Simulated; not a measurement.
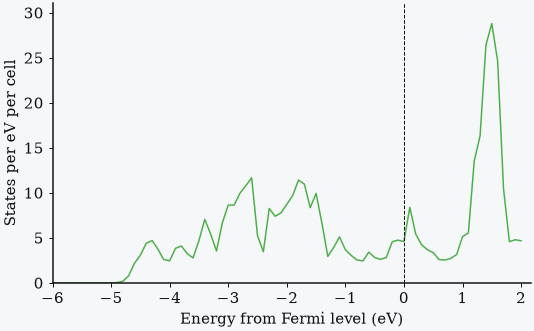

Density of states. Energies are counted from the Fermi level.

The material is ThRh2Ge2, space group I4/mmm (No. 139), 5 atoms in the primitive cell, volume scaled by a factor 1.25; a = 4.557 Å, c = 10.817 Å (tetragonal axes).

RPBE with D3(BJ) dispersion, built-in PAW earlier set, no spin polarisation, no spin-orbit coupling, 9×9×9 k mesh in the self-consistent step, 640 eV cutoff, Methfessel-Paxton smearing of 0.1 eV.

### What is the density of states at the Fermi level?

It is a metal. The density of states is about 5.7 per eV and cell at the Fermi level (mean within 0.1 eV) and changes fast nearby: within 0.3 eV it runs from 2.8 to 8.4 per eV and cell.

The density of states comes from the program's own step for it, whose mesh and broadening can differ from those of the self-consistent step. The potentials were made for another functional. The cell's inner coordinates are idealised or old. Spin-orbit coupling is left out, which matters for Th. The cell is at −39 GPa in this functional.

Cost: the run behind this (5 atoms in its input) took 61 s on 2 threads of Arm Neoverse V2, with a peak memory of 1.6 GiB. Launch command: `dft run input.yaml --threads 2 --pin off --max-ram 5120MiB --backend cpu --events-out ev --progress --plain --runs-dir out`. The host was shared, so the time is rough. The program was a development build.
